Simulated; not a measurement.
# Infrared lines of Al₂O₃

Corundum (Al₂O₃, space group R3̄c, No. 167), a = 4.729 Å and c = 12.890 Å. The modes were computed with LDA from the forces in 2 × 2 × 2 supercells with displaced atoms, at the computed lattice constants. Each line is drawn with a width of 8 cm⁻¹, chosen for the plot; the lines are those of transverse modes, and the longitudinal ones of polar modes lie higher.

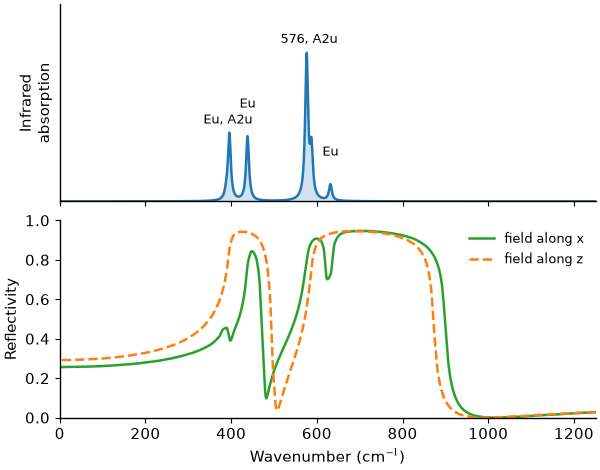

## Read from the plot

1. At which wavenumber is the strongest infrared line?
2. How many lines does the infrared spectrum show, counting those above 3 % of the strongest?

## Answers

1. 576.2 cm⁻¹.
2. Six, although there are 27 optical modes at the zone centre.

With the field along x more than 80 % of the light is reflected from about 440 to 460 cm⁻¹, from about 575 to 620 cm⁻¹ and from about 635 to 875 cm⁻¹: reststrahlen bands. The reflectivity treats each mode as an oscillator whose damping is assumed to be 2 % of its frequency.

The run (finite-displacement phonons and thermal conductivity, LDA, Al2O3, 10 atoms in the unit cell, k-mesh 6×6×6, cutoff 420 eV, supercell 2×2×2, third-order supercell 2×2×2, dense mesh 9×9×9) took 5.1 min on 1 × NVIDIA GB200 (shared by up to 2 runs) with 18 threads of Arm Neoverse V2, shared host.
